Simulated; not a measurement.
# Al2HO (quartet): one geometry, many settings at a displaced geometry (v1)

What do other methods and options give for Al2HO (quartet) at this geometry, and how long do they take?

Method: the settings change from run to run; program: unnamed code, Gaussian basis.

24 further runs of the same task are left out: 9 that didn't finish, 15 set aside as unsound or not needed.

## 1. What is computed

The geometry is a PBE0/def2-TZVP stationary point (not a proven minimum) with its atoms shifted at random (size 0.040 Å).

4 atoms, charge 0, spin multiplicity 4.

Atoms are counted from 1 here; the program's logs count them from 0.

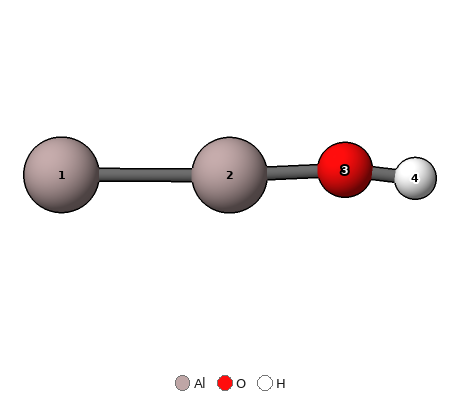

The structure; aluminium light grey, oxygen red, hydrogen white; atoms are numbered from 1 in the order of the file.

## 2. CCSD/STO-3G

Input file in.yaml:

```yaml
crystal:
  periodic: [false, false, false]
  atoms:
    - {symbol: Al, position_ang: [0.002337, -0.001845, -2.796279]}
    - {symbol: Al, position_ang: [0.001504, -0.017987, -0.463032]}
    - {symbol: O, position_ang: [0.049468, 0.041323, 1.141855]}
    - {symbol: H, position_ang: [-0.053309, -0.021491, 2.117457]}
basis:
  gaussian: {orbitals: STO-3G, point_charges: [{charge: 0.50, position_ang: [4.732, -0.813, -0.632]}]}
magnetization: {spin_polarized: true, initial_magnetization: 3}
hamiltonian: {xc: {name: r2SCAN}, pseudopotentials: {relativity: scalar}}
correlation: {method: ccsd, electrons: outside_noble_gas}
scf: {lower_state_search: off}
output: {forces: true}
```

The run is started by

```console
dft run in.yaml --threads 1 --pin off --events-out ev --progress --plain --max-ram 2393MiB
```

Standard output, shortened:

```text
Functional definition: r2SCAN
  name "r2SCAN"
  cite "Furness, Kaplan, Ning, Perdew & Sun, J. Phys. Chem. Lett. 11, 8208 (2020) doi:10.1021/acs.jpclett.0c02405"
  cite "Furness, Kaplan, Ning, Perdew & Sun, J. Phys. Chem. Lett. 11, 9248 (2020) doi:10.1021/acs.jpclett.0c03077"
  parent r2scan
[...]
271 factors; integrals over basis functions are off by at most 8.2e-5 eV
[...]
mean field -15078.85550239 eV, -554.1377188974 hartree, gradient 2.7e-6 eV, S^2 3.755126; 0 other end points of the search recorded, 0 dependent functions left out
11 core orbitals not correlated: weight in the atoms' cores, before any rotation towards them, 0.999 or more for the frozen orbitals, at most 0.000 for the correlated occupied ones
reference -15044.30219732 eV, -552.8679083572 hartree; 8, 5 occupied and 5, 8 virtual orbitals, 271 factors
second order -2.82395942 eV of doubles, -0.38955441 eV of singles
cycle   1  -3.01806478 eV  change    1.6e-1 eV  update   1.1e-1
[...]
cycle  14  -3.31793708 eV  change   -1.0e-6 eV  update   1.0e-6
[...]
Total energy: -15047.62013440 eV, -552.9898402960 hartree
Relativity: scalar
Atom 0 at     0.002337    -0.001845    -2.796279 Å, force     0.019519    -0.012767     3.165864 eV/Å
Atom 1 at     0.001504    -0.017987    -0.463032 Å, force    -0.299714    -0.146856    -3.239781 eV/Å
Atom 2 at     0.049468     0.041323     1.141855 Å, force     0.705119     0.402800    -0.124376 eV/Å
Atom 3 at    -0.053309    -0.021491     2.117457 Å, force    -0.422530    -0.245870     0.196128 eV/Å
Dipole moment:    -0.081322    -0.030349    -0.016367 e Å
Checks for a lower state left out: starts, cluster_reference, orbital_swaps, neighbouring_geometries, increment
```

It took 4.1 s on 1 thread of Arm Neoverse V2, shared host.

From the report: ⟨S²⟩ of the determinant 3.755 (pure quartet: 3.75); correlation -3.3179 eV; T1 0.017; largest double amplitude 0.12. The orbitals are Kohn-Sham ones, so correlation energy and T1 don't compare with those on Hartree-Fock orbitals.

## 3. CCSDT(Q) on UHF/6-31G

Input file in.yaml:

```yaml
crystal:
  periodic: [false, false, false]
  atoms:
    - {symbol: Al, position_ang: [0.002337, -0.001845, -2.796279]}
    - {symbol: Al, position_ang: [0.001504, -0.017987, -0.463032]}
    - {symbol: O, position_ang: [0.049468, 0.041323, 1.141855]}
    - {symbol: H, position_ang: [-0.053309, -0.021491, 2.117457]}
basis:
  gaussian: {orbitals: 6-31G}
magnetization: {spin_polarized: true, initial_magnetization: 3}
correlation: {method: ccsdt_q, electrons: outside_noble_gas, diis_vectors: 4}
```

The command is unchanged.

Standard output, shortened:

```text
Functional definition: HF
  name "HF"
  cite "Fock, Z. Phys. 61, 126 (1930) doi:10.1007/BF01340294"
  parent pbe
[...]
688 factors; integrals over basis functions are off by at most 1.3e-7 eV
[...]
mean field -15216.14435376 eV, -559.1829911275 hartree, gradient 2.5e-6 eV, S^2 3.757541; 3 other end points of the search recorded, 0 dependent functions left out
determinant -15216.14435376 eV, -559.1829911275 hartree, with singles and doubles -15220.96323025 eV, -559.3600815722 hartree
determinant -15213.53473917 eV, -559.0870895602 hartree, with singles and doubles -15218.28636576 eV, -559.2617086168 hartree
11 core orbitals not correlated: weight in the atoms' cores, before any rotation towards them, 1.000 or more for the frozen orbitals, at most 0.000 for the correlated occupied ones
reference -15216.14435376 eV, -559.1829911275 hartree; 8, 5 occupied and 18, 21 virtual orbitals, 688 factors
second order -4.42272679 eV of doubles, -0.00000000 eV of singles
cycle   1  -4.52400735 eV  change   -1.0e-1 eV  update   9.2e-2
[...]
cycle  19  -4.93288081 eV  change    6.5e-7 eV  update   1.5e-6
perturbative correction -0.02001587 eV, -0.0007355696 hartree
Total energy: -15221.09725043 eV, -559.3650067232 hartree
```

Wall time 11 s (1 thread of Arm Neoverse V2, shared host).

From the report: ⟨S²⟩ of the determinant 3.758 (pure quartet: 3.75); correlation -4.9529 eV; T1 0.024; largest double amplitude 0.08.

## 4. MRCISD+Q(13,8)/STO-3G

Input file in.yaml:

```yaml
crystal:
  periodic: [false, false, false]
  atoms:
    - {symbol: Al, position_ang: [0.002337, -0.001845, -2.796279]}
    - {symbol: Al, position_ang: [0.001504, -0.017987, -0.463032]}
    - {symbol: O, position_ang: [0.049468, 0.041323, 1.141855]}
    - {symbol: H, position_ang: [-0.053309, -0.021491, 2.117457]}
basis:
  gaussian: {orbitals: STO-3G}
magnetization: {spin_polarized: false, initial_magnetization: 3}
hamiltonian: {pseudopotentials: {relativity: none}}
correlation: {method: fic_mrcisd_q, electrons: outside_noble_gas, active_space: {window: {electrons: 13, orbitals: 8}}}
scf: {lower_state_search: off}
```

The command is unchanged.

Standard output, shortened:

```text
Functional definition: HF
  name "HF"
  cite "Fock, Z. Phys. 61, 126 (1930) doi:10.1007/BF01340294"
  parent pbe
[...]
271 factors; integrals over basis functions are off by at most 8.2e-5 eV
[...]
mean field -15025.74539873 eV, -552.1859585871 hartree, gradient 2.2e-6 eV, S^2 3.750000; 0 other end points of the search recorded, 0 dependent functions left out
reference -15025.74539873 eV, -552.1859585871 hartree; 19, 16 occupied and 5, 8 virtual orbitals, 271 factors
state -15025.74687030 eV, -552.1860126666 hartree
contracted CI cycle   1: correlation 0.00000000 eV, 0.0000000000 hartree, residual 1.01e1 eV
contracted CI cycle   2: correlation -2.29469757 eV, -0.0843285801 hartree, residual 2.30e0 eV
contracted CI cycle   3: correlation -2.47817510 eV, -0.0910712552 hartree, residual 7.92e-1 eV
contracted CI cycle   4: correlation -2.49869022 eV, -0.0918251720 hartree, residual 2.95e-1 eV
contracted CI cycle   5: correlation -2.50165788 eV, -0.0919342313 hartree, residual 1.11e-1 eV
contracted CI cycle   6: correlation -2.50205119 eV, -0.0919486852 hartree, residual 3.40e-2 eV
contracted CI cycle   7: correlation -2.50208783 eV, -0.0919500317 hartree, residual 1.19e-2 eV
contracted CI cycle   8: correlation -2.50209144 eV, -0.0919501646 hartree, residual 3.76e-3 eV
contracted CI cycle   9: correlation -2.50209181 eV, -0.0919501782 hartree, residual 1.04e-3 eV
contracted CI cycle  10: correlation -2.50209184 eV, -0.0919501792 hartree, residual 2.90e-4 eV
state -15025.74687030 eV, -552.1860126666 hartree; corrected -15028.49716502 eV, -552.2870841332 hartree
Total energy: -15028.49716502 eV, -552.2870841332 hartree
Checks for a lower state left out: stability, starts, cluster_reference, orbital_swaps, neighbouring_geometries, increment
```

Run time: 0.84 s. Hardware: 1 thread of Arm Neoverse V2, shared host.

From the report: 56 determinants; active occupations 2.00, 2.00, 2.00, 2.00, 2.00, 1.00, 1.00, 1.00.

## 5. MP2 on UHF/STO-3G

Input file in.yaml:

```yaml
crystal:
  periodic: [false, false, false]
  atoms:
    - {symbol: Al, position_ang: [0.002337, -0.001845, -2.796279]}
    - {symbol: Al, position_ang: [0.001504, -0.017987, -0.463032]}
    - {symbol: O, position_ang: [0.049468, 0.041323, 1.141855]}
    - {symbol: H, position_ang: [-0.053309, -0.021491, 2.117457]}
basis:
  gaussian: {orbitals: STO-3G, point_charges: [{charge: -1.00, position_ang: [4.780, 0.656, -0.381]}]}
magnetization: {spin_polarized: true, initial_magnetization: 3}
correlation: {method: mp2, electrons: valence}
scf: {lower_state_search: off}
output: {forces: true}
```

The command is unchanged.

Standard output, shortened:

```text
Functional definition: HF
  name "HF"
  cite "Fock, Z. Phys. 61, 126 (1930) doi:10.1007/BF01340294"
  parent pbe
[...]
271 factors; integrals over basis functions are off by at most 8.2e-5 eV
[...]
mean field -15025.80188034 eV, -552.1880342482 hartree, gradient 2.8e-6 eV, S^2 3.751749; 0 other end points of the search recorded, 0 dependent functions left out
11 core orbitals not correlated: weight in the atoms' cores, before any rotation towards them, 0.999 or more for the frozen orbitals, at most 0.000 for the correlated occupied ones
reference -15025.80188034 eV, -552.1880342482 hartree; 8, 5 occupied and 5, 8 virtual orbitals, 271 factors
second order -1.96446427 eV of doubles, -0.00000000 eV of singles
[...]
Total energy: -15027.76634461 eV, -552.2602269784 hartree
Atom 0 at     0.002337    -0.001845    -2.796279 Å, force    -0.062493    -0.025230     3.584071 eV/Å
Atom 1 at     0.001504    -0.017987    -0.463032 Å, force     0.079789    -0.073149    -3.395661 eV/Å
Atom 2 at     0.049468     0.041323     1.141855 Å, force     0.110321     0.273378    -0.022384 eV/Å
Atom 3 at    -0.053309    -0.021491     2.117457 Å, force    -0.102829    -0.168068    -0.175227 eV/Å
Dipole moment:     0.017466    -0.027346     0.191458 e Å
Checks for a lower state left out: starts, cluster_reference, orbital_swaps, neighbouring_geometries, increment
```

Wall time 0.24 s (1 thread of Arm Neoverse V2, shared host).

From the report: ⟨S²⟩ of the determinant 3.752 (pure quartet: 3.75).

## 6. CCSD(T) on UHF/STO-3G

Input file in.yaml:

```yaml
crystal:
  periodic: [false, false, false]
  atoms:
    - {symbol: Al, position_ang: [0.002337, -0.001845, -2.796279]}
    - {symbol: Al, position_ang: [0.001504, -0.017987, -0.463032]}
    - {symbol: O, position_ang: [0.049468, 0.041323, 1.141855]}
    - {symbol: H, position_ang: [-0.053309, -0.021491, 2.117457]}
basis:
  gaussian: {orbitals: STO-3G}
magnetization: {spin_polarized: true, initial_magnetization: 3}
correlation: {method: ccsd_t, electrons: outside_noble_gas}
scf: {lower_state_search: full}
```

The command is unchanged.

Standard output, shortened:

```text
Functional definition: HF
  name "HF"
  cite "Fock, Z. Phys. 61, 126 (1930) doi:10.1007/BF01340294"
  parent pbe
[...]
271 factors; integrals over basis functions are off by at most 8.2e-5 eV
[...]
mean field -15025.75693803 eV, -552.1863826486 hartree, gradient 2.9e-6 eV, S^2 3.751966; 8 other end points of the search recorded, 0 dependent functions left out
determinant -15025.75693803 eV, -552.1863826486 hartree, with singles and doubles -15028.48799456 eV, -552.2867471251 hartree
determinant -15023.70796242 eV, -552.1110841838 hartree, with singles and doubles -15025.68748455 eV, -552.1838302805 hartree
determinant -15023.67408928 eV, -552.1098393689 hartree, with singles and doubles -15025.65146834 eV, -552.1825067092 hartree
11 core orbitals not correlated: weight in the atoms' cores, before any rotation towards them, 0.999 or more for the frozen orbitals, at most 0.000 for the correlated occupied ones
reference -15025.75693803 eV, -552.1863826486 hartree; 8, 5 occupied and 5, 8 virtual orbitals, 271 factors
second order -2.00094497 eV of doubles, -0.00000000 eV of singles
cycle   1  -2.73297465 eV  change   -1.9e-3 eV  update   2.6e-3
[...]
cycle   8  -2.73492478 eV  change   -5.0e-6 eV  update   1.1e-5
perturbative correction -0.13748031 eV, -0.0050523081 hartree
Total energy: -15028.62934311 eV, -552.2919415886 hartree
```

Wall time 0.6 s (1 thread of Arm Neoverse V2, shared host).

From the report: ⟨S²⟩ of the determinant 3.752 (pure quartet: 3.75); correlation -2.8724 eV; T1 0.049; largest double amplitude 0.14.

## 7. MP2 on ROHF/cc-pVDZ

Edit in.yaml of step 6 so:

```diff
@@ -8,5 +8,4 @@
 basis:
-  gaussian: {orbitals: STO-3G}
-magnetization: {spin_polarized: true, initial_magnetization: 3}
-correlation: {method: ccsd_t, electrons: outside_noble_gas}
-scf: {lower_state_search: full}
+  gaussian: {orbitals: cc-pVDZ}
+magnetization: {spin_polarized: false, initial_magnetization: 3}
+correlation: {method: mp2, electrons: valence}
```

Launched as before.

Standard output:

```text
Functional definition: HF
  name "HF"
  cite "Fock, Z. Phys. 61, 126 (1930) doi:10.1007/BF01340294"
  parent pbe
  exchange = exact_x
  correlation = 0
535 factors; integrals over basis functions are off by at most 1.3e-3 eV
mean field evaluation 1: about -15214.7689 eV, gradient 3.5e1 eV
mean field evaluation 2: about -15214.8085 eV, gradient 3.5e1 eV
mean field evaluation 4: about -15217.9688 eV, gradient 2.2e0 eV
mean field evaluation 8: about -15218.1025 eV, gradient 4.7e-1 eV
mean field evaluation 16: about -15218.1207 eV, gradient 3.0e-6 eV
mean field -15218.12066480 eV, -559.2556192187 hartree, gradient 3.0e-6 eV, S^2 3.750000; 2 other end points of the search recorded, 0 dependent functions left out
mean field evaluation 32: about -15217.9386 eV, gradient 2.5e0 eV
11 core orbitals not correlated: weight in the atoms' cores, before any rotation towards them, 1.000 or more for the frozen orbitals, at most 0.000 for the correlated occupied ones
reference -15218.12066480 eV, -559.2556192187 hartree; 8, 5 occupied and 36, 39 virtual orbitals, 535 factors
second order -7.22003037 eV of doubles, -0.02006451 eV of singles
Total energy: -15225.36075967 eV, -559.5216877978 hartree
```

Wall time 0.96 s (1 thread of Arm Neoverse V2, shared host).

## 8. MP2 on UHF/STO-3G

Edit in.yaml of step 7 so:

```diff
@@ -8,4 +8,4 @@
 basis:
-  gaussian: {orbitals: cc-pVDZ}
-magnetization: {spin_polarized: false, initial_magnetization: 3}
-correlation: {method: mp2, electrons: valence}
+  gaussian: {orbitals: STO-3G}
+magnetization: {spin_polarized: true, initial_magnetization: 3}
+correlation: {method: mp2, electrons: all}
```

Same command.

Standard output:

```text
Functional definition: HF
  name "HF"
  cite "Fock, Z. Phys. 61, 126 (1930) doi:10.1007/BF01340294"
  parent pbe
  exchange = exact_x
  correlation = 0
271 factors; integrals over basis functions are off by at most 8.2e-5 eV
mean field evaluation 1: about -15023.0377 eV, gradient 1.5e1 eV
mean field evaluation 2: about -15023.0739 eV, gradient 1.5e1 eV
mean field evaluation 4: about -15025.3067 eV, gradient 2.5e0 eV
mean field evaluation 8: about -15025.7525 eV, gradient 2.6e-1 eV
mean field evaluation 16: about -15022.6477 eV, gradient 3.4e0 eV
mean field -15025.75693803 eV, -552.1863826486 hartree, gradient 2.9e-6 eV, S^2 3.751966; 2 other end points of the search recorded, 0 dependent functions left out
reference -15025.75693803 eV, -552.1863826486 hartree; 19, 16 occupied and 5, 8 virtual orbitals, 271 factors
second order -2.34339477 eV of doubles, -0.00000000 eV of singles
Total energy: -15028.10033280 eV, -552.2725008181 hartree
```

Wall time 0.15 s (1 thread of Arm Neoverse V2, shared host).

From the report: ⟨S²⟩ of the determinant 3.752 (pure quartet: 3.75).

## 9. CCSD(T) on UHF/cc-pVDZ

Edit in.yaml of step 8 so:

```diff
@@ -8,4 +8,6 @@
 basis:
-  gaussian: {orbitals: STO-3G}
+  gaussian: {orbitals: cc-pVDZ}
 magnetization: {spin_polarized: true, initial_magnetization: 3}
-correlation: {method: mp2, electrons: all}
+correlation: {method: ccsd_t, electrons: valence, diis_vectors: 2}
+accuracy: high
+scf: {lower_state_search: off}
```

Same command.

Standard output, shortened:

```text
Functional definition: HF
  name "HF"
  cite "Fock, Z. Phys. 61, 126 (1930) doi:10.1007/BF01340294"
  parent pbe
[...]
1073 factors; integrals over basis functions are off by at most 3.2e-9 eV
[...]
mean field -15218.16585539 eV, -559.2572799422 hartree, gradient 2.8e-8 eV, S^2 3.760938; 0 other end points of the search recorded, 0 dependent functions left out
11 core orbitals not correlated: weight in the atoms' cores, before any rotation towards them, 1.000 or more for the frozen orbitals, at most 0.000 for the correlated occupied ones
reference -15218.16585539 eV, -559.2572799422 hartree; 8, 5 occupied and 36, 39 virtual orbitals, 1073 factors
second order -7.18734502 eV of doubles, -0.00000000 eV of singles
cycle   1  -7.45084291 eV  change   -2.6e-1 eV  update   8.7e-2
[...]
cycle  34  -7.77102363 eV  change   7.0e-10 eV  update   1.6e-9
perturbative correction -0.22103809 eV, -0.0081229999 hartree
Total energy: -15226.15791711 eV, -559.5509827933 hartree
Checks for a lower state left out: stability, starts, cluster_reference, orbital_swaps, neighbouring_geometries, increment
```

Run time: 4.8 s. Hardware: 1 thread of Arm Neoverse V2, shared host.

From the report: ⟨S²⟩ of the determinant 3.761 (pure quartet: 3.75); correlation -7.9921 eV; T1 0.025; largest double amplitude 0.06.

## 10. HF/def2-SVP

Edit in.yaml of step 9 so:

```diff
@@ -8,6 +8,5 @@
 basis:
-  gaussian: {orbitals: cc-pVDZ}
+  gaussian: {orbitals: def2-SVP}
 magnetization: {spin_polarized: true, initial_magnetization: 3}
-correlation: {method: ccsd_t, electrons: valence, diis_vectors: 2}
-accuracy: high
-scf: {lower_state_search: off}
+hamiltonian: {xc: hf}
+output: {orbitals: {seedname: orbitals}}
```

The command is unchanged.

Standard output:

```text
Functional definition: HF
  name "HF"
  cite "Fock, Z. Phys. 61, 126 (1930) doi:10.1007/BF01340294"
  parent pbe
  exchange = exact_x
  correlation = 0
499 factors; integrals over basis functions are off by at most 1.2e-3 eV
mean field evaluation 1: about -15208.8477 eV, gradient 2.5e1 eV
mean field evaluation 2: about -15208.8552 eV, gradient 2.5e1 eV
mean field evaluation 4: about -15211.9660 eV, gradient 2.6e0 eV
mean field evaluation 8: about -15212.1935 eV, gradient 1.8e-1 eV
mean field evaluation 16: about -15209.4068 eV, gradient 1.4e0 eV
mean field -15212.19569619 eV, -559.0378806385 hartree, gradient 2.9e-5 eV, S^2 3.763041; 1 other end points of the search recorded, 0 dependent functions left out
reference -15212.19569619 eV, -559.0378806385 hartree; 19, 16 occupied and 36, 39 virtual orbitals, 499 factors
Total energy: -15212.19569619 eV, -559.0378806385 hartree
```

Wall time 0.54 s (1 thread of Arm Neoverse V2, shared host).

From the report: ⟨S²⟩ of the determinant 3.763 (pure quartet: 3.75).

## 11. The runs in one table

Where basis and cores are those of an earlier UCCSDT(Q)/cc-pVDZ run (-15226.2200 eV), and the state is the same kind, the miss against it is given.

| level | correlated | functions | energy (eV) | from UCCSDT(Q) (meV) | time |
| --- | --- | --- | --- | --- | --- |
| CCSD/STO-3G (beside a point charge, on r2SCAN orbitals, relativity set) | outside noble gas | 24 | -15047.6201 |  | 4.1 s |
| CCSDT(Q) on UHF/6-31G | outside noble gas | 37 | -15221.0973 |  | 11 s |
| MRCISD+Q(13,8)/STO-3G | outside noble gas | 24 | -15028.4972 |  | 0.84 s |
| MP2 on UHF/STO-3G (beside a point charge) | valence | 24 | -15027.7663 |  | 0.24 s |
| CCSD(T) on UHF/STO-3G | outside noble gas | 24 | -15028.6293 |  | 0.6 s |
| MP2 on ROHF/cc-pVDZ | valence | 55 | -15225.3608 | 859.3 | 0.96 s |
| MP2 on UHF/STO-3G | all | 24 | -15028.1003 |  | 0.15 s |
| CCSD(T) on UHF/cc-pVDZ | valence | 55 | -15226.1579 | 62.1 | 4.8 s |
| HF/def2-SVP |  | 55 | -15212.1957 |  | 0.54 s |

## 12. Summary of results

```
quantity                        value
    runs                            9
quickest    MP2 on UHF/STO-3G, 0.15 s
 slowest  CCSDT(Q) on UHF/6-31G, 11 s
```

In words: Total energies in different bases, with other cores or another treatment of relativity can't be set against each other. CCSDT(Q) on UHF/6-31G took 70 times as long as MP2 on UHF/STO-3G; the jobs differ in more than the method. Among the correlated runs with a miss given, it spans +62 to +859 meV.
